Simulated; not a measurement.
# Phonon dispersion of CaSe by LDA and PBE

CaSe (space group Fm3̄m, No. 225). Each set was computed at the lattice constants that its functional gives at zero pressure. Both runs share their settings: phonons by linear response on a 4 × 4 × 4 mesh of wavevectors (a plane-wave cutoff of 420 eV and 8 × 8 × 8 k-points).

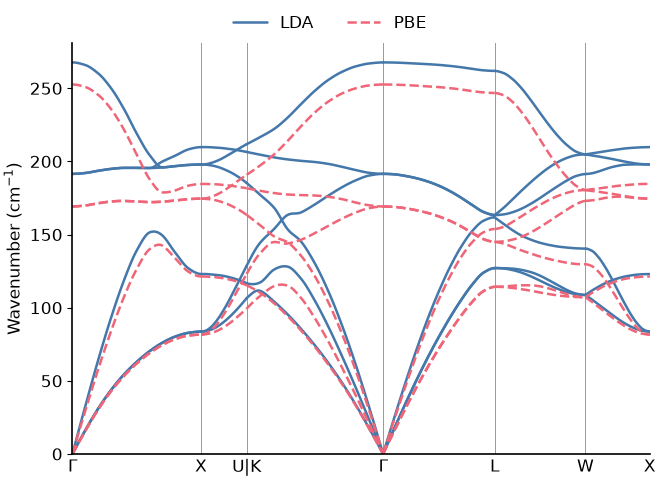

| functional | lattice constants | highest frequency on the path |
| --- | --- | --- |
| LDA | a = 5.791 Å | 268 cm⁻¹ |
| PBE | a = 5.958 Å | 253 cm⁻¹ |

LDA has the smaller cell and the higher top frequency, PBE the larger cell and the lower: 8.9 % more volume goes with a top frequency 5.6 % lower. At X the lowest branch lies at 83.7 cm⁻¹ (LDA) and 81.6 cm⁻¹ (PBE).

What the underlying runs cost (DFPT phonons, CaSe, 2 atoms, k-mesh 8×8×8, cutoff 420 eV, q-mesh 4×4×4), on shared hosts:

| level | hardware | wall time |
| --- | --- | --- |
| LDA | 4 threads of Arm Neoverse V2 | 1.7 min |
| PBE | 4 threads of Arm Neoverse V1 | 1.8 min |
